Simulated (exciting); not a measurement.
# Core excitons at the Mg K edge of NaMgF3, part 2 of 3

Wanted: the near-edge spectrum and the bound core excitons at the Mg K edge of NaMgF3.

exciting sodium; X-ray absorption, core-level Bethe-Salpeter equation, exchange and statically screened direct term, Tamm-Dancoff, all-electron LAPW+lo LDA.

So far. Step 3 (A richer basis for the empty states): Against the first ground state the total energy moves by -9 meV an atom and the gap by -0.01 eV.

## (4) Screening, kernels and BSE for Mg atom 1

The absorber has 6 F at 1.98 Å (octahedral, site symmetry m-3m).

The input, input.xml:

```
<input>
  <title>NaMgF3</title>
  <structure speciespath="." autormt="false" epslat="1.0e-5">
    <crystal>
      <basevect>7.4660036711 0.0000000000 0.0000000000</basevect>
      <basevect>0.0000000000 7.4660036711 0.0000000000</basevect>
      <basevect>0.0000000000 0.0000000000 7.4660036711</basevect>
    </crystal>
    <species speciesfile="Mg.xml" rmt="2.099">
      <atom coord="0.5000000000 0.5000000000 0.5000000000"/>
    </species>
    <species speciesfile="Na.xml" rmt="2.207">
      <atom coord="0.0000000000 0.0000000000 0.0000000000"/>
    </species>
    <species speciesfile="F.xml" rmt="1.522">
      <atom coord="0.0000000000 0.5000000000 0.5000000000"/>
      <atom coord="0.5000000000 0.0000000000 0.5000000000"/>
      <atom coord="0.5000000000 0.5000000000 0.0000000000"/>
    </species>
  </structure>
  <groundstate do="skip" xctype="LDA_PW" ngridk="4 4 4" rgkmax="7" gmaxvr="14" nempty="8" swidth="0.001" maxscl="100" epsengy="1e-5"/>
  <xs xstype="BSE" ngridk="4 4 4" ngridq="4 4 4" vkloff="0.097 0.273 0.493" rgkmax="7" nempty="27" gqmax="3" lmaxapwwf="5" lmaxemat="2" broad="0.01654" tevout="true">
    <energywindow intv="45.472 47.089" points="440"/>
    <screening screentype="full" nempty="47"/>
    <BSE xas="true" xasspecies="1" xasatom="1" xasedge="K" bsetype="singlet" nstlxas="1 23"/>
    <qpointset>
      <qpoint>0 0 0</qpoint>
    </qpointset>
    <plan>
      <doonly task="xsgeneigvec"/>
      <doonly task="writepmatxs"/>
      <doonly task="scrgeneigvec"/>
      <doonly task="scrwritepmat"/>
      <doonly task="screen"/>
      <doonly task="scrcoulint"/>
      <doonly task="exccoulint"/>
    </plan>
  </xs>
</input>
```

The input, input.xml for the last start (plan only):

```
  <plan>
    <doonly task="bse"/>
  </plan>
```

Started as:

```console
> OMP_NUM_THREADS=1 mpirun -n 2 exciting
> OMP_NUM_THREADS=2 exciting
```

Numbers of over 12 decimals in the logs are rounded to 6 here.

The log of the run:

```text
| EXCITING SODIUM started for task xsgeneigvec ( 301)                          =
One-shot GS runs for BSE calculations
One-shot GS runs for k+qmt/2 grids
Info(xsgeneigvec): Generating eigenvectors for Q-point      1
Info(xsgeneigvec): Generation of eigenvectors finished
| EXCITING SODIUM started for task writepmatxs ( 320)                          =
Info(writepmatxs): Momentum matrix elements finished
| EXCITING SODIUM started for task scrgeneigvec ( 401)                         =
One-shot GS runs for BSE calculations
One-shot GS runs for k+qmt/2 grids
Info(xsgeneigvec): Generating eigenvectors for Q-point      1
Using screening GS parameters.
Info(xsgeneigvec): Generation of eigenvectors finished
| EXCITING SODIUM started for task scrwritepmat ( 420)                         =
Info(writepmatxs): Momentum matrix elements finished
Info(scrwritepmat): Momentum matrix elements for screening finished
| EXCITING SODIUM started for task screen ( 430)                               =
Info(screenlauncher): Calculating screening for unshifted q-grid.
Info(screenlauncher): Number of q points:      10
Info(screenlauncher): lowest (partially)  unoccupied state:     21
Info(screenlauncher): highest (partially) occupied state  :     20
Info(screenlauncher): number of occupied states considered:   20
Info(screenlauncher): number of unoccupied states considered:   48
Info(screenlauncher): Starting loop over q-points
Info(screenlauncher): Screening for unshifted q-grid finished
Info(screenlauncher): Screening finished
| EXCITING SODIUM started for task scrcoulint ( 440)                           =
Info(scrcoulintlauncher): Setting up screened Coulomb interaction matrix W.
Info(scrcoulintlauncher): Using momentum transfer vectors from list :   1 to  1
Info(scrcoulintlauncher): Calculating screened Coulomb interaction matrix W
Info(scrcoulintlauncher): Momentum transfer list index: iqmt=  1
Info(scrcoulintlauncher): Momentum transfer: vqmtl=   0.000   0.000   0.000
Info(scrcoulintlauncher): Calculating RR block of W
Info(scrcoulint): Inspecting occupations...
Info(setranges_modxs): Number of non-reduced k-points:       64
Info(setranges_modxs): Number of states considered:       48
Info(setranges_modxs): Number of (partially) occupied states:        2
Info(setranges_modxs): Highest (partially) occupied states:       20
Info(setranges_modxs): Number of (partially) unoccupied states:       28
Info(setranges_modxs): Lowest (partially) unoccupied states:       21
Info(scrcoulint): Selecting transitions...
Info(select_transitions): Inspecting transitions in the  band interval:
  lowest occupied state:   1
  highest occupied state:   2
  lowest unoccupied state:  21
  highest unoccupied state:  43
  Opening gap with a scissor of:      0.000/H      0.000/eV
Info(select_transitions): Number of participating transitions:    2944
Info(scrcoulint): Size of file SCCLI will be about     0.065584 GB
Info(scrcoulint): Using q-grid
Info(scrcoulint): Number of reduced q-points:     10
Info(scrcoulint): Number of non-reduced q-points:     64
Info(scrcoulint): Calculating W(G1,G2,qr) fourier coefficients
Info(scrcoulint): Calculating W matrix elements
Info(scrcoulintlauncher): Screened coulomb interaction finished for iqmt=   1
| EXCITING SODIUM started for task exccoulint ( 441)                           =
Info(exccoulintlauncher): Setting up exchange interaction matrix V.
Info(exccoulintlauncher): Using momentum transfer vectors from list :   1 to  1
Info(exccoulintlauncher):Calculating exchange interaction matrix V
Info(exccoulintlauncher): Momentum transfer list index: iqmt=  1
Info(exccoulintlauncher): Momentum transfer: vqmtl=   0.000   0.000   0.000
Info(exccoulintlauncher): Calculating RR block of V
Info(exccoulint): Inspecting occupations...
Info(setranges_modxs): Number of non-reduced k-points:       64
Info(setranges_modxs): Number of states considered:       48
Info(setranges_modxs): Number of (partially) occupied states:        2
Info(setranges_modxs): Highest (partially) occupied states:       20
Info(setranges_modxs): Number of (partially) unoccupied states:       28
Info(setranges_modxs): Lowest (partially) unoccupied states:       21
Info(exccoulint): Selecting transitions...
Info(select_transitions): Inspecting transitions in the  band interval:
  lowest occupied state:   1
  highest occupied state:   2
  lowest unoccupied state:  21
  highest unoccupied state:  43
  Opening gap with a scissor of:      0.000/H      0.000/eV
Info(select_transitions): Number of participating transitions:    2944
Info(exccoulint): Size of file EXCLI will be about     0.065584 GB
Info(exccoulint): Generating plane wave matrix elements for momentum transfer iqmt=   1
  Timing (in seconds)	   :     572.506
Info(exccoulint): Generating V matrix elements
Info(exccoulint): Zeroing Coulomb potential at G+qmt index:  1
Info(exccoulintlauncher): Exchange interaction finished for iqmt=   1
| EXCITING SODIUM started for task bse ( 445)                                  =
Info(bselauncher): Init time:    0.663505
Info(bselauncher): Setting up and diagonalizing BSE Hamiltonian.
Info(bselauncher): Using momentum transfer vectors from list :   1 to  1
Info(bselauncher): Distributing qmt-points over   1 processes.
Info(bselauncher): BSE type: singlet
Info(bselauncher): Momentum transfer list index: iqmt=  1
Info(bselauncher): Momentum transfer: vqmtl=   0.000   0.000   0.000
Info(bse): Inspecting occupations...
Info(setranges_modxs): Number of non-reduced k-points:       64
Info(setranges_modxs): Number of states considered:       48
Info(setranges_modxs): Number of (partially) occupied states:        2
Info(setranges_modxs): Highest (partially) occupied states:       20
Info(setranges_modxs): Number of (partially) unoccupied states:       28
Info(setranges_modxs): Lowest (partially) unoccupied states:       21
Info(select_transitions): Inspecting transitions in the  band interval:
  lowest occupied state:   1
  highest occupied state:   2
  lowest unoccupied state:  21
  highest unoccupied state:  43
  Opening gap with a scissor of:      0.000/H      0.000/eV
Info(select_transitions): Number of participating transitions:    2944
Info(bse): Selecting transitions...
Info(bse):bsegap (eV):  1249.693818
Info(bse): Assembling BSE matrix
  RR/RA blocks of global BSE-Hamiltonian:
  Size of the Hamiltonian:    2944
  Number of k-points:      64
  Distributing matrix to   1 processes
  Local matrix shape   2944 x  2944
Info(bse): max local RAM needed for BSE matrices ~     0.129150 GB
Info(setup_bse_block): Setting up RR part of hamiltonian
Info(setup_bse_block): Singlet spin state
Info(bse): Diagonalizing RR Hamiltonian (TDA)
Info(bse): Invoking Lapack routine ZHEEVR
      2944 eigen solutions found in the interval:
         i1=       1 i2=    2944
Info(bse): Writing excition energies and oscillator strengths to text file.
Info(makespectrum_dist): Making spectrum using formula for coupling with time reversed AR basis.
Info(makespectrum_dist): Using formalism for vanishing momentum transfer.
Info(writederived): Writing quantities derived from the macroscopic dielectric function.
Info(bselauncher): Spectrum finished for iqmt=  1
Info(bselauncher): All done for BSE type singlet
```

Wall time 25 min (2 MPI ranks of Arm Neoverse V1, shared host).

Wall time by task: xsgeneigvec 27 s, writepmatxs 12 s, scrgeneigvec 28 s, scrwritepmat 6.1 s, screen 4.6 min, scrcoulint 9.4 min, exccoulint 9.6 min, bse 22 s.

The Mg K spectrum of Mg atom 1 (energy from the Kohn–Sham onset, core level to the lowest empty state found on the meshes used, 1249.35 eV; the ground-state mesh sets it, and the shifted mesh has its lowest transition 0.35 eV above it; Im ε scaled to the maximum of the singlet run; cut below the end of the band set):

```
E (eV)  Im ε
  -3.0  0.02
  -2.0  0.04
  -1.0  0.08
   0.0  0.21
   1.0  0.33
   2.0  0.47
   3.0  0.85
   4.0  0.76
   5.0  0.85
   6.0  0.79
   7.0  0.63
   8.0  0.34
   9.0  0.25
  10.0  0.31
  11.0  0.36
  12.0  0.36
  13.0  0.33
  14.0  0.31
  15.0  0.22
  16.0  0.15
  17.0  0.09
  18.0  0.06
  19.0  0.05
  20.0  0.05
```

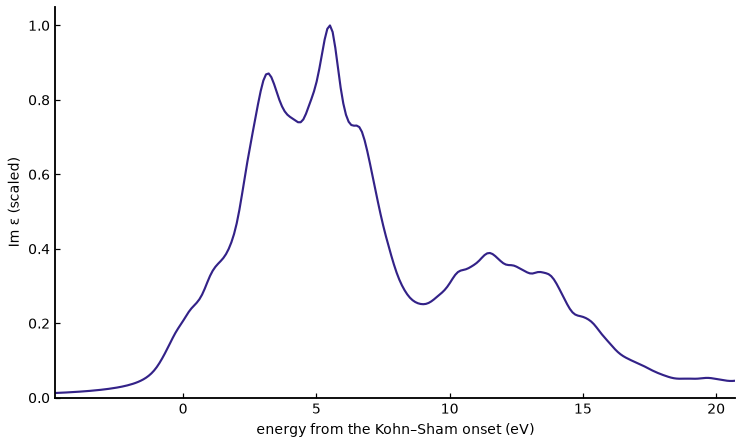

The Mg K edge of Mg atom 1.

Maxima (height): 3.2 eV (0.87), 5.5 eV (1.00) and 11.5 eV (0.39).

The Hamiltonian has 2944 rows. The lowest groups of eigenvalues and the brightest ones, on the scale above (the program counts from the shifted mesh's onset, 0.35 eV higher). Core spinors bring spin-forbidden partners, so dark means forbidden by spin or by symmetry, and the shifted mesh splits states that symmetry would keep together:

```
energy (eV)  states within 10 meV  relative strength
     -1.867                     2               dark
     -0.751                     2              0.053
     -0.628                     2              0.058
     -0.375                     2               0.13
     -0.271                     2              0.043
     -0.198                     2               0.18
      2.846                     2               0.39
      3.063                     4               0.47
      3.205                     4               0.43
      3.296                     2               0.38
      5.188                     2               0.41
      5.523                     2               0.67
      5.627                     4               1.00
```

## (5) Independent particles

Edit input.xml of step 4 so:

```diff
@@ -24,3 +24,3 @@
     <screening screentype="full" nempty="47"/>
-    <BSE xas="true" xasspecies="1" xasatom="1" xasedge="K" bsetype="singlet" nstlxas="1 23"/>
+    <BSE xas="true" xasspecies="1" xasatom="1" xasedge="K" bsetype="IP" nstlxas="1 23"/>
     <qpointset>
@@ -29,9 +29,3 @@
     <plan>
-      <doonly task="xsgeneigvec"/>
-      <doonly task="writepmatxs"/>
-      <doonly task="scrgeneigvec"/>
-      <doonly task="scrwritepmat"/>
-      <doonly task="screen"/>
-      <doonly task="scrcoulint"/>
-      <doonly task="exccoulint"/>
+      <doonly task="bse"/>
     </plan>
```

Started as:

```console
> OMP_NUM_THREADS=2 exciting
```

The log of the run:

```text
| EXCITING SODIUM started for task bse ( 445)                                  =
Info(bselauncher): Init time:    0.664755
Info(bselauncher): Setting up and diagonalizing BSE Hamiltonian.
Info(bselauncher): Using momentum transfer vectors from list :   1 to  1
Info(bselauncher): Distributing qmt-points over   1 processes.
Info(bselauncher): BSE type: IP
Info(bselauncher): Momentum transfer list index: iqmt=  1
Info(bselauncher): Momentum transfer: vqmtl=   0.000   0.000   0.000
Info(bse): Inspecting occupations...
Info(setranges_modxs): Number of non-reduced k-points:       64
[...]
highest unoccupied state:  43
  Opening gap with a scissor of:      0.000/H      0.000/eV
Info(select_transitions): Number of participating transitions:    2944
Info(bse): Selecting transitions...
Info(bse):bsegap (eV):  1249.693818
Info(bse): IP requested, nothing much to do
Info(bse): Writing excition energies and oscillator strengths to text file.
Info(makespectrum_dist): Making spectrum using formula for coupling with time reversed AR basis.
Info(makespectrum_dist): Using formalism for vanishing momentum transfer.
Info(writederived): Writing quantities derived from the macroscopic dielectric function.
Info(bselauncher): Spectrum finished for iqmt=  1
Info(bselauncher): All done for BSE type IP
```

Run time: 1.5 s. Hardware: 2 threads.

Maxima (height): 10.7 eV (0.86), 13.8 eV (0.50) and 17.3 eV (0.96). Against the singlet run the r.m.s. difference is 106 %. Moving the earlier curve by +7.2 eV leaves 54 %. The highest maximum lies at 17.3 eV (0.96), against 5.5 eV (1.00).

## (6) Exchange alone

Edit input.xml of step 5 so:

```diff
@@ -24,3 +24,3 @@
     <screening screentype="full" nempty="47"/>
-    <BSE xas="true" xasspecies="1" xasatom="1" xasedge="K" bsetype="IP" nstlxas="1 23"/>
+    <BSE xas="true" xasspecies="1" xasatom="1" xasedge="K" bsetype="RPA" nstlxas="1 23"/>
     <qpointset>
```

Started as:

```console
> OMP_NUM_THREADS=2 exciting
```

The log of the run:

```text
| EXCITING SODIUM started for task bse ( 445)                                  =
Info(bselauncher): Init time:    0.665033
Info(bselauncher): Setting up and diagonalizing BSE Hamiltonian.
Info(bselauncher): Using momentum transfer vectors from list :   1 to  1
Info(bselauncher): Distributing qmt-points over   1 processes.
Info(bselauncher): BSE type: RPA
Info(bselauncher): Momentum transfer list index: iqmt=  1
Info(bselauncher): Momentum transfer: vqmtl=   0.000   0.000   0.000
Info(bse): Inspecting occupations...
Info(setranges_modxs): Number of non-reduced k-points:       64
[...]
Info(setup_bse_block): Setting up RR part of hamiltonian
Info(setup_bse_block): Using RPA approximation
Info(bse): Diagonalizing RR Hamiltonian (TDA)
Info(bse): Invoking Lapack routine ZHEEVR
      2944 eigen solutions found in the interval:
         i1=       1 i2=    2944
Info(bse): Writing excition energies and oscillator strengths to text file.
Info(makespectrum_dist): Making spectrum using formula for coupling with time reversed AR basis.
Info(makespectrum_dist): Using formalism for vanishing momentum transfer.
Info(writederived): Writing quantities derived from the macroscopic dielectric function.
Info(bselauncher): Spectrum finished for iqmt=  1
Info(bselauncher): All done for BSE type RPA
```

Elapsed: 24 s, on 2 threads.

Maxima (height): 10.7 eV (0.85), 13.8 eV (0.50) and 17.3 eV (0.96). The spectrum is that of the independent-particle run within 1 %.

## (7) Direct term alone

Edit input.xml of step 6 so:

```diff
@@ -24,3 +24,3 @@
     <screening screentype="full" nempty="47"/>
-    <BSE xas="true" xasspecies="1" xasatom="1" xasedge="K" bsetype="RPA" nstlxas="1 23"/>
+    <BSE xas="true" xasspecies="1" xasatom="1" xasedge="K" bsetype="triplet" nstlxas="1 23"/>
     <qpointset>
```

Started as:

```console
> OMP_NUM_THREADS=2 exciting
```

The log of the run:

```text
| EXCITING SODIUM started for task bse ( 445)                                  =
Info(bselauncher): Init time:    0.662451
Info(bselauncher): Setting up and diagonalizing BSE Hamiltonian.
Info(bselauncher): Using momentum transfer vectors from list :   1 to  1
Info(bselauncher): Distributing qmt-points over   1 processes.
Info(bselauncher): BSE type: triplet
Info(bselauncher): Momentum transfer list index: iqmt=  1
Info(bselauncher): Momentum transfer: vqmtl=   0.000   0.000   0.000
Info(bse): Inspecting occupations...
[...]
Info(setup_bse_block): Setting up RR part of hamiltonian
Info(setup_bse_block): Triplet spin state
Info(bse): Diagonalizing RR Hamiltonian (TDA)
Info(bse): Invoking Lapack routine ZHEEVR
      2944 eigen solutions found in the interval:
         i1=       1 i2=    2944
Info(bse): Writing excition energies and oscillator strengths to text file.
Info(makespectrum_dist): Making spectrum using formula for coupling with time reversed AR basis.
Info(makespectrum_dist): Using formalism for vanishing momentum transfer.
Info(writederived): Writing quantities derived from the macroscopic dielectric function.
Info(bselauncher): Spectrum finished for iqmt=  1
Info(bselauncher): All done for BSE type triplet
```

Wall time 22 s (2 threads).

Maxima (height): 3.2 eV (0.88), 5.5 eV (1.00) and 11.5 eV (0.39). The spectrum is that of the singlet run within 1 %.

[end of part 2 of 3]

[Banner, clock and machine lines of the logs are left out without a mark of their own.]

[Logs are printed without paths, hosts, clocks, repeated set-up lines and the standing remarks that a program may print on its own settings, such as how far it seeks lower states.]

[Hosts, paths, dates, database ids (printed as entryN), source tags and the programs' standing remarks are cut or masked in the printed files.]
